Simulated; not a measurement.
**Zn3CdS4: properties of a relaxed candidate**

Aim: for this structure of Zn3CdS4, compute bands, density of states and charges, tighten the relaxation, compute its phonons and repeat the electronic structure at other levels of theory.

Method: DFT PBE, scalar-relativistic, plane waves, PAW, unless a step names another level.

## 1. The structure to begin with

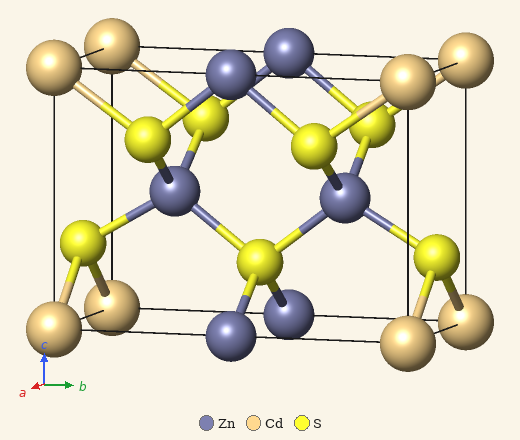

The starting structure, seen slightly off an axis (zinc blue, cadmium orange, sulfur yellow). Atoms on the faces are drawn again on the opposite ones.

Structure file:

```cif
data_structure
_symmetry_space_group_name_H-M 'P 1'
_symmetry_Int_Tables_number 1
_cell_length_a 3.9175
_cell_length_b 7.8764
_cell_length_c 5.5736
_cell_angle_alpha 90.000
_cell_angle_beta 90.000
_cell_angle_gamma 90.000
_cell_volume 171.98
loop_
_atom_site_label
_atom_site_type_symbol
_atom_site_fract_x
_atom_site_fract_y
_atom_site_fract_z
_atom_site_occupancy
Zn1 Zn 0.50000 0.25954 0.49952 1
Zn2 Zn 0.00000 0.50000 0.99897 1
Zn3 Zn 0.50000 0.74046 0.49952 1
Cd1 Cd 0.00000 0.00000 0.99807 1
S1 S 0.50000 0.00000 0.28644 1
S2 S 0.00000 0.26506 0.73804 1
S3 S 0.50000 0.50000 0.24139 1
S4 S 0.00000 0.73494 0.73804 1
```

It is the end of an earlier relaxation with the same method, from a generated guess; it needn't be the stable form of this composition. At a tolerance of 0.02 Å it has space group Pmm2 (No. 25); it has 21.50 Å³/atom, an uncorrected energy of -0.77 eV/atom over the elements.

## 2. Electronic structure at the relaxed geometry

input.yaml

```yaml
crystal:
  lattice:
    - [3.9174755865, 0.0, 0.0]
    - [0.0, 7.8764459749, 0.0]
    - [0.0, 0.0, 5.5735993578]
  atoms:
    - { symbol: Zn, position: [0.5, 0.2595380738, 0.4995239782] }
    - { symbol: Zn, position: [0.0, 0.5, 0.9989734021] }
    - { symbol: Zn, position: [0.5, 0.7404619262, 0.4995239782] }
    - { symbol: Cd, position: [0.0, 0.0, 0.998071076] }
    - { symbol: S, position: [0.5, 0.0, 0.2864414131] }
    - { symbol: S, position: [0.0, 0.2650595506, 0.7380365333] }
    - { symbol: S, position: [0.5, 0.5, 0.2413930858] }
    - { symbol: S, position: [0.0, 0.7349404494, 0.7380365333] }
basis:
  ecutwfc: 420
kpoints:
  mp_grid: { grid: [8, 4, 6] }
  band_path:
    path:
      - [[0.0, 0.0, 0.0], [0.5, 0.0, 0.0], [0.5, 0.5, 0.0], [0.0, 0.5, 0.0], [0.0, 0.0, 0.0], [0.0, 0.0, 0.5], [0.5, 0.0, 0.5], [0.5, 0.5, 0.5], [0.0, 0.5, 0.5], [0.0, 0.0, 0.5]]
      - [[0.5, 0.0, 0.0], [0.5, 0.0, 0.5]]
      - [[0.0, 0.5, 0.0], [0.0, 0.5, 0.5]]
      - [[0.5, 0.5, 0.0], [0.5, 0.5, 0.5]]
    npoints: 14
hamiltonian:
  xc: pbe
scf:
  occupations: { method: gaussian, width: 0.02 }
  n_extra_bands: 20
output:
  forces: true
  stress: true
  eigenvalues: true
  populations: true
  dos: { projected: true, de: 0.02, nscf_kmesh: { grid: [12, 6, 9] } }
  bader: true
  write_density: true
  write_potential: true
  elf: true
  volumetric_format: npy
```

Command:

```
> dft run input.yaml --threads 1 --pin off --max-ram 2560MiB --backend cpu --events-out ev --progress --plain --runs-dir out
```

Standard output:

```text
Warning: RAYON_NUM_THREADS=1 ignored (pool sized by the plan → 1); use --threads N
scf.n_extra_bands = 20 over 40 filled bands (N_el = 80.0): the run solves 60 bands
Engine: dft, aarch64-unknown-linux-gnu
Pseudopotentials: kind: paw
Pseudopotential: Zn, paw, valence charge 12, recommended cutoff 420 eV (normal), Zn.paw
Pseudopotential: Cd, paw, valence charge 20, recommended cutoff 420 eV (normal), Cd.paw
Pseudopotential: S, paw, valence charge 6, recommended cutoff 420 eV (normal), S.paw
Functional definition: PBE
  parameter kappa = 0.804
  parameter beta = 0.06672455060314922
  exchange = pbe_x(kappa = kappa, mu = beta*pi^2/3)
  correlation = pbe_c(beta = beta)
Crystal: 8 atoms, lattice volume = 171.978 Å³
Basis set: ecut = 420 eV, 3401 PW (Γ), exchange–correlation on 54×108×80 points (8 copies of the dense FFT grid, shifted against one another)
Bands: 60, of which v1, the nominal top of the filled ones, is band 40 counted from 1 (39 counted from 0)
Symmetry: 4 space group operations
Space group: Pmm2 (ITA 25), of the structure as read, at distance tolerance 5.6e-5 Å
k-points: 60 of 192 (time reversal used)
Non-local potential: Zn, projectors of the file, l = 0: 2, l = 1: 2, l = 2: 3, l = 3: 1
Non-local potential: Cd, projectors of the file, l = 0: 3, l = 1: 2, l = 2: 2, l = 3: 1
Non-local potential: S, projectors of the file, l = 0: 2, l = 1: 2, l = 2: 2
PAW form: soft (Blöchl's): semilocal exchange-correlation on the pseudo side does not see the compensation charge
PAW one-centre angular grid: Zn, 590 points (default); XC on 64 Gauss nodes
PAW one-centre angular grid: Cd, 590 points (default); XC on 64 Gauss nodes
PAW one-centre angular grid: S, 110 points (default); XC on 64 Gauss nodes
Initial density: superposition of atomic densities (neutral atoms: chi_scale 0, normalization atom), corrected by the library's trained network
Initial wavefunctions: pseudopotential atomic-orbital guess
Functional: x = pbe(κ = 0.804, μ = 0.2195149727645171), c = pbe(β = 0.06672455060314922)
SCF iter   1: F=—  HF=-21825.936733 eV  |F-HF|=—  |Δ(HF+E_count)|=         —  Δρ=6.24e-4  dr2=9.89e-4  ethr=1.77e-3  ⟨swp⟩=6.6  Hψ=15342  notcnv=0  defer=243
preconditioner: auto → Resta (q_TF=auto, 2.402 Å⁻¹)  ε∞=4.5  [insulator: Δε(μ)=1.628 eV  Ē_g=12.925 eV  σ=0.020 eV  W_gap=1.00  n_scr=44 (ndim 8)  ℏωp=24.0 eV  f_vac=0.057  D(μ)=0.00/eV (n_scr^D=0)  ε∞_Penn≈4.5]
SCF iter   2: F=—  HF=-21825.937764 eV  |F-HF|=—  |Δ(HF+E_count)|=   1.03e-3  Δρ=4.52e-4  dr2=3.49e-4  ethr=1.24e-6  ⟨swp⟩=2.8  Hψ=7527  notcnv=0  defer=691
SCF iter   3: F=—  HF=-21825.937884 eV  |F-HF|=—  |Δ(HF+E_count)|=   1.19e-4  Δρ=2.10e-4  dr2=5.40e-5  ethr=4.36e-7  ⟨swp⟩=2.0  Hψ=4823  notcnv=0  defer=691
SCF iter   4: F=—  HF=-21825.937783 eV  |F-HF|=—  |Δ(HF+E_count)|=   1.00e-4  Δρ=7.78e-5  dr2=1.10e-5  ethr=6.75e-8  ⟨swp⟩=2.0  Hψ=4364  notcnv=0  defer=691
SCF iter   5: F=—  HF=-21825.937785 eV  |F-HF|=—  |Δ(HF+E_count)|=   1.58e-6  Δρ=3.72e-5  dr2=2.80e-6  ethr=1.37e-8  ⟨swp⟩=2.0  Hψ=4227  notcnv=0  defer=691
SCF iter   6: F=—  HF=-21825.937788 eV  |F-HF|=—  |Δ(HF+E_count)|=   3.20e-6  Δρ=1.41e-5  dr2=4.01e-7  ethr=3.50e-9  ⟨swp⟩=2.2  Hψ=4813  notcnv=0  defer=691
SCF iter   7: F=-21825.937789 eV  HF=-21825.937789 eV  |F-HF|=1.66e-8  |Δ(HF+E_count)|=   4.57e-7  Δρ=5.13e-6  dr2=4.17e-8  ethr=1.25e-10  ⟨swp⟩=15.4  Hψ=26917  notcnv=0
SCF 1 converged in 7 iterations: F = -21825.937789 eV  dr2 = 4.17e-8
NSCF: frozen V_eff on 172 k-points
NSCF: frozen V_eff on 140 k-points
SCF converged after 7 iterations
Free energy (F): -21825.937789 eV
Harris-Foulkes:  -21825.937789 eV  (|F-HF|=1.66e-8)
Internal energy: -21825.937789 eV  (E = F + TS)
E sigma→0 (E₀):  -21825.937789 eV
Fermi energy:    6.661818 eV
--- Per-component energies (eV) ---
  E_band       = -512.677831
  E_kinetic    = 1324.087773
  E_local      = -10301.410690  (includes V_loc(G=0)·N_el)
  E_nonlocal   = 1991.387970
  E_hartree    = 4476.829665
  E_xc         = -975.554644
  E_vxc        = -725.711343  (∫ρ·V_xc dr)
  E_paw        = -11970.660061  (= ΣΔE_a)
  E_vpaw       = -1754.695457  (= ΣTr[D̂ρ^β])
  E_aug_tail   = -0.001048  (compensation charges beyond the density's cutoff)
  E_ewald      = -6370.616753
  E_smearing   = -0.000000  (= −TS)
  E_closure    = -0.000000  (closes the sum)
  Σ components = -21825.937789   (vs F -21825.937789, Δ=0.00e0)
--- Forces (eV/Å), atoms counted from 1 ---
  atom   1  Zn     0.00000000    -0.00369028    -0.00056608
  atom   2  Zn     0.00000000     0.00000000     0.00188173
  atom   3  Zn     0.00000000     0.00369028    -0.00056608
  atom   4  Cd     0.00000000     0.00000000    -0.00149190
  atom   5  S      0.00000000     0.00000000     0.00145091
  atom   6  S      0.00000000    -0.00058179     0.00050755
  atom   7  S      0.00000000     0.00000000    -0.00172254
  atom   8  S      0.00000000     0.00058179     0.00050755
  max |Σ_I F_I| component: 1.13e-6 eV/Å
--- Stress (GPa, compression-positive) ---
        0.001922       0.000000       0.000000
        0.000000      -0.002025       0.000000
        0.000000       0.000000      -0.001468
  P = ⅓ Tr σ = -0.0005 GPa (-0.005 kbar)
--- Band table (eV; the first three rows and the last of 60) ---
  k-point 0: bands = ["-95.5040", "-56.5849", "-56.5801", "-56.5633", "-6.9666", "-6.2355", "-6.1633", "-5.9392", "-1.7118", "-1.6669", "-1.6207", "-1.4791", "-1.4384", "-0.3505", "-0.3465", "-0.3457", "-0.2433", "-0.2317", "-0.2146", "-0.1293", "-0.0991", "-0.0807", "0.0390", "0.0549", "0.0576", "0.0824", "0.1065", "0.2162", "1.4462", "1.9525", "2.1898", "3.4127", "3.5416", "3.7475", "3.8370", "4.8774", "5.1044", "5.7625", "5.8155", "5.8438", "7.4799", "9.2274", "9.8569", "10.3099", "10.5947", "12.0455", "12.1921", "12.2381", "12.3213", "12.4634", "12.7678", "13.2814", "13.4544", "13.8675", "16.0206", "16.0243", "16.1913", "17.1908", "17.2665", "17.3398"]
  k-point 1: bands = ["-95.5040", "-56.5849", "-56.5801", "-56.5633", "-6.9087", "-6.2325", "-6.1682", "-6.0025", "-1.7137", "-1.6780", "-1.6085", "-1.4829", "-1.4391", "-0.3498", "-0.3421", "-0.3397", "-0.2477", "-0.2465", "-0.2155", "-0.1520", "-0.0760", "-0.0560", "0.0412", "0.0458", "0.0638", "0.0837", "0.1049", "0.1647", "1.6223", "1.6239", "1.9127", "3.8048", "3.8596", "3.8974", "4.0927", "4.8821", "5.0994", "5.1880", "5.6441", "5.6936", "8.1105", "9.3165", "9.9374", "9.9618", "10.2019", "11.9430", "12.0677", "12.3775", "12.4849", "12.5149", "13.2262", "13.4292", "13.5229", "13.6744", "15.5295", "16.4982", "16.5161", "16.5682", "16.6748", "16.6821"]
  k-point 2: bands = ["-95.5040", "-56.5849", "-56.5801", "-56.5633", "-6.7481", "-6.2593", "-6.2264", "-6.0924", "-1.7175", "-1.7009", "-1.5830", "-1.4885", "-1.4404", "-0.3605", "-0.3219", "-0.3151", "-0.2852", "-0.2525", "-0.2387", "-0.2063", "-0.0153", "0.0148", "0.0315", "0.0581", "0.0776", "0.0921", "0.1002", "0.1479", "1.1143", "1.2222", "2.4668", "4.1635", "4.1697", "4.2346", "4.6350", "4.7127", "4.8916", "4.9998", "5.2247", "5.4048", "9.0661", "9.3003", "9.3102", "9.9041", "10.1184", "11.2215", "12.3243", "12.6990", "12.8812", "12.9341", "13.1187", "13.2803", "14.0881", "14.1906", "14.6142", "15.3462", "15.3671", "15.3976", "17.5168", "17.6016"]
  k-point 59: bands = ["-95.5040", "-56.5856", "-56.5801", "-56.5632", "-6.1336", "-6.0955", "-6.0511", "-6.0077", "-1.5778", "-1.5758", "-1.5734", "-1.3914", "-1.3526", "-0.2553", "-0.2342", "-0.2250", "-0.2212", "-0.2054", "-0.0339", "-0.0310", "-0.0153", "0.0259", "0.0568", "0.0691", "0.1185", "0.2349", "0.2865", "0.2991", "0.9886", "1.0930", "1.3605", "1.7217", "3.5340", "3.5370", "3.6417", "3.8754", "4.4384", "4.4827", "4.4994", "4.5584", "10.2241", "10.4273", "10.4327", "10.4559", "11.6396", "11.6879", "11.7845", "11.9779", "12.7973", "13.5257", "13.5788", "13.6753", "14.2116", "14.6220", "14.6824", "14.8836", "16.3500", "16.3826", "16.5424", "16.7883"]
--- Löwdin populations: 8 sites ---
  site symbol       q [e]
     0     Zn     10.7303
     1     Zn     10.7310
     2     Zn     10.7303
     3     Cd     18.7378
     4      S      7.0845
     5      S      7.0738
     6      S      7.0662
     7      S      7.0738
  spilling = 0.009654 (of n_electrons = 80.000000)
--- Bader charges: 8 sites ---
  site symbol  charge [e]  shift [e]
     0     Zn      0.8908     0.0023
     1     Zn      0.8871     0.0024
     2     Zn      0.8908     0.0023
     3     Cd      0.8476     0.0036
     4      S     -0.8742     0.0006
     5      S     -0.8768     0.0010
     6      S     -0.8885     0.0020
     7      S     -0.8769     0.0010
  estimated error of the sums over rays = 4.5e-4 e
```

Run time: 7.4 min. Hardware: 1 thread of Arm Neoverse V1, shared host; peak memory 1.1 GiB.

Per atom:

| atom | Löwdin electrons | Bader charge (e) | Bader volume (Å³) |
| --- | --- | --- | --- |
| Zn1 | 10.73 | +0.89 | 14.3 |
| Zn2 | 10.73 | +0.89 | 14.3 |
| Zn3 | 10.73 | +0.89 | 14.3 |
| Cd4 | 18.74 | +0.85 | 20.8 |
| S5 | 7.08 | -0.87 | 27.2 |
| S6 | 7.07 | -0.88 | 26.9 |
| S7 | 7.07 | -0.89 | 27.2 |
| S8 | 7.07 | -0.88 | 26.9 |

The Löwdin counts miss 0.77 of the 80 electrons, which the atomic orbitals do not span, so they are no charges.

From bands.tsv, the levels nearest the gap at the path's corners, in eV from the valence-band top:

| point | band 37 | band 38 | band 39 | band 40 | band 41 | band 42 | band 43 | band 44 |
| --- | --- | --- | --- | --- | --- | --- | --- | --- |
| Γ | -0.74 | -0.08 | -0.03 | 0.00 | 1.64 | 3.38 | 4.01 | 4.47 |
| X | -1.98 | -1.90 | -1.01 | -0.73 | 3.41 | 3.48 | 3.92 | 4.27 |
| S | -1.89 | -1.85 | -1.77 | -1.50 | 4.20 | 4.35 | 4.58 | 4.72 |
| Y | -0.90 | -0.73 | -0.32 | -0.09 | 3.19 | 3.30 | 3.86 | 4.47 |
| Γ | -0.74 | -0.08 | -0.03 | 0.00 | 1.64 | 3.38 | 4.01 | 4.47 |
| Z | -0.95 | -0.87 | -0.80 | -0.53 | 3.08 | 3.13 | 4.04 | 4.14 |
| U | -0.97 | -0.86 | -0.80 | -0.69 | 3.03 | 3.13 | 5.52 | 5.54 |
| R | -1.40 | -1.36 | -1.34 | -1.29 | 4.38 | 4.58 | 4.59 | 4.61 |
| T | -1.10 | -1.00 | -0.90 | -0.57 | 3.63 | 3.80 | 3.84 | 3.92 |
| Z | -0.95 | -0.87 | -0.80 | -0.53 | 3.08 | 3.13 | 4.04 | 4.14 |
| X | -1.98 | -1.90 | -1.01 | -0.73 | 3.41 | 3.48 | 3.92 | 4.27 |
| U | -0.97 | -0.86 | -0.80 | -0.69 | 3.03 | 3.13 | 5.52 | 5.54 |
| Y | -0.90 | -0.73 | -0.32 | -0.09 | 3.19 | 3.30 | 3.86 | 4.47 |
| T | -1.10 | -1.00 | -0.90 | -0.57 | 3.63 | 3.80 | 3.84 | 3.92 |
| S | -1.89 | -1.85 | -1.77 | -1.50 | 4.20 | 4.35 | 4.58 | 4.72 |
| R | -1.40 | -1.36 | -1.34 | -1.29 | 4.38 | 4.58 | 4.59 | 4.61 |

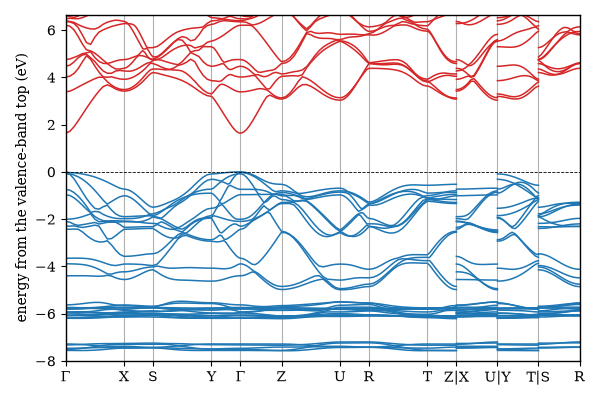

Bands along the path; filled bands blue, empty bands red. Deeper bands lie below the window drawn.

States per cell in windows of 1 eV, from dos.tsv and pdos.tsv (zero at the valence-band top):

```
from  to  total  Zn 4s  Zn 3d  Cd 4d  S 3p
  -7  -6  11.69   0.09  10.50   0.06  1.01
  -6  -5  18.31   0.13  17.37   0.12  0.50
  -5  -4   4.24   0.92   0.39   0.05  2.56
  -4  -3   2.58   0.25   0.29   0.04  1.53
  -3  -2   5.39   0.13   0.36   0.07  4.46
  -2  -1   7.73   0.07   0.44   0.11  6.73
  -1   0   4.05   0.01   0.23   0.08  3.59
   0   1   0.00   0.00   0.00   0.00  0.00
   1   2   0.01   0.00   0.00   0.00  0.00
   2   3   0.24   0.08   0.00   0.00  0.05
   3   4   2.72   0.69   0.01   0.00  0.51
   4   5   5.72   1.47   0.01   0.00  1.08
   5   6   4.15   0.61   0.01   0.00  0.52
   6   7   4.75   0.22   0.01   0.00  0.24
```

A further 26 or so states lie below the table's range.

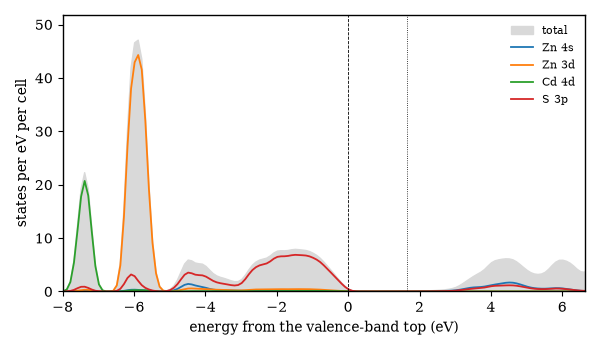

Total and projected density of states, smoothed over about 0.40 eV. The dotted line marks the lowest empty level found on the path.

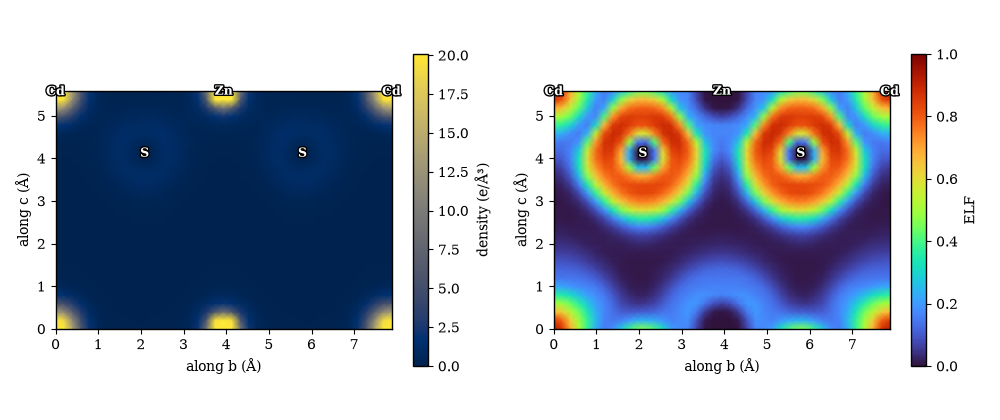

Density (left) and ELF (right) in a lattice plane of the grid's cell (edges 7.88 and 5.57 Å, at 0.000 of the third edge), which holds Zn and Cd and S. Only atoms in the plane are labelled; the density scale stops at 20.08 e/Å³. Both are smooth fields of the valence electrons: close to the nuclei they are not physical.

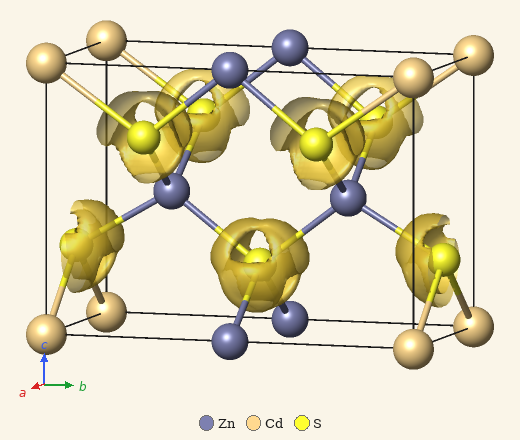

Surface of ELF = 0.83, drawn in one cell.

The highest ELF values outside the cores: 0.90 on the S–Zn line, 0.8 Å from S; 0.89 in the shell around S, 0.7 Å from S; 0.89 on the S–Cd line, 0.8 Å from S.

## 3. A stricter relaxation, on the response runs' mesh and smearing

input.yaml

```yaml
crystal:
  lattice:
    - [3.9174755865, 0.0, 0.0]
    - [0.0, 7.8764459749, 0.0]
    - [0.0, 0.0, 5.5735993578]
  atoms:
    - { symbol: Zn, position: [0.5, 0.2595380738, 0.4995239782] }
    - { symbol: Zn, position: [0.0, 0.5, 0.9989734021] }
    - { symbol: Zn, position: [0.5, 0.7404619262, 0.4995239782] }
    - { symbol: Cd, position: [0.0, 0.0, 0.998071076] }
    - { symbol: S, position: [0.5, 0.0, 0.2864414131] }
    - { symbol: S, position: [0.0, 0.2650595506, 0.7380365333] }
    - { symbol: S, position: [0.5, 0.5, 0.2413930858] }
    - { symbol: S, position: [0.0, 0.7349404494, 0.7380365333] }
basis:
  ecutwfc: 420
kpoints:
  mp_grid: { grid: [8, 4, 6] }
hamiltonian:
  xc: pbe
scf:
  occupations: { method: fixed }
output:
  forces: true
  stress: true
  eigenvalues: true
relax:
  adjacent_minimum: "off"
  f_tol: 0.001
  max_steps: 60
  cell: { stress_tol: 0.01 }
```

Command:

```
> dft run input.yaml --threads 1 --pin off --max-ram 2560MiB --backend cpu --events-out ev --progress --plain --runs-dir out
```

Standard output (excerpt; [...] marks lines left out):

```text
Warning: RAYON_NUM_THREADS=1 ignored (pool sized by the plan → 1); use --threads N
[...]
[... 5 set-up lines as earlier in the session ...]
[...]
Crystal: 8 atoms, lattice volume = 171.978 Å³
Basis set: ecut = 420 eV, 3401 PW (Γ), exchange–correlation on 54×108×80 points (8 copies of the dense FFT grid, shifted against one another)
Bands: 48, of which v1, the nominal top of the filled ones, is band 40 counted from 1 (39 counted from 0)
[... 2 set-up lines as earlier in the session ...]
k-points: 60 of 192 (time reversal used)
[...]
--- Band table (eV; the first three rows and the last of 60) ---
[...]
--- Relaxed structure (3 steps of the walk, 3 accepted, 1 SCFs on fresh bases) ---
  F+E_penalty+E_count = -21825.93779453 eV   max|allowed force component| = 8.957e-4 eV/Å   (the final SCF, on the basis selected at the relaxed cell)
  cell:  # Å, volume = 171.9768 Å³
    - [3.917595097500915, 0.0, 0.0]
    - [0.0, 7.876577964298046, 0.0]
    - [0.0, 0.0, 5.573304138072312]
  atoms:
    - { symbol: Zn, position: [0.5, 0.25944527606924067, 0.49951217178590757] }
    - { symbol: Zn, position: [3.840822325064738e-37, 0.5, 0.9990687567323137] }
    - { symbol: Zn, position: [0.5, 0.7405547239307593, 0.49951217178590757] }
    - { symbol: Cd, position: [3.840822325064738e-37, -8.603199462839501e-22, 0.9979873617736852] }
    - { symbol: S, position: [0.5, -8.603199462839501e-22, 0.28641552638209145] }
    - { symbol: S, position: [-1.1522466975194214e-36, 0.2650637390458375, 0.738044277553999] }
    - { symbol: S, position: [0.5, 0.5, 0.24141545643209597] }
    - { symbol: S, position: [-1.1522466975194214e-36, 0.7349362609541624, 0.738044277553999] }
```

Wall time 4.1 min (1 thread of Arm Neoverse V1, shared host); peak memory 0.62 GiB.

Relaxation path:

| step | E - E(step 1) (eV/cell) | largest force component (eV/Å) | pressure (GPa) | volume (Å³) |
| --- | --- | --- | --- | --- |
| 1 | 0.0000 | 0.0037 | 0.00 | 171.98 |
| 2 | 0.0000 | 0.0023 | 0.00 | 171.98 |
| 3 | 0.0000 | 0.0009 | 0.00 | 171.98 |
| 4 | 0.0000 | 0.0009 | 0.00 | 171.98 |

Step 1 is the start. Step 4 repeats the geometry before it on a plane-wave basis chosen anew for that cell, so its energy need not be comparable with the rows above.

|  | before | after | change |
| --- | --- | --- | --- |
| a (Å) | 3.917 | 3.918 | 0.0 % |
| b (Å) | 7.876 | 7.877 | 0.0 % |
| c (Å) | 5.574 | 5.573 | 0.0 % |
| volume (Å³/atom) | 21.50 | 21.50 | 0.0 % |
| shortest distance (Å) | 2.354 | 2.354 | 0.0 % |
| space group (0.01 Å) | Pmm2 | Pmm2 | same |

The run keeps the 4 symmetry operations of the start, so it could not have lowered the symmetry.

[end of part 1 of 2]
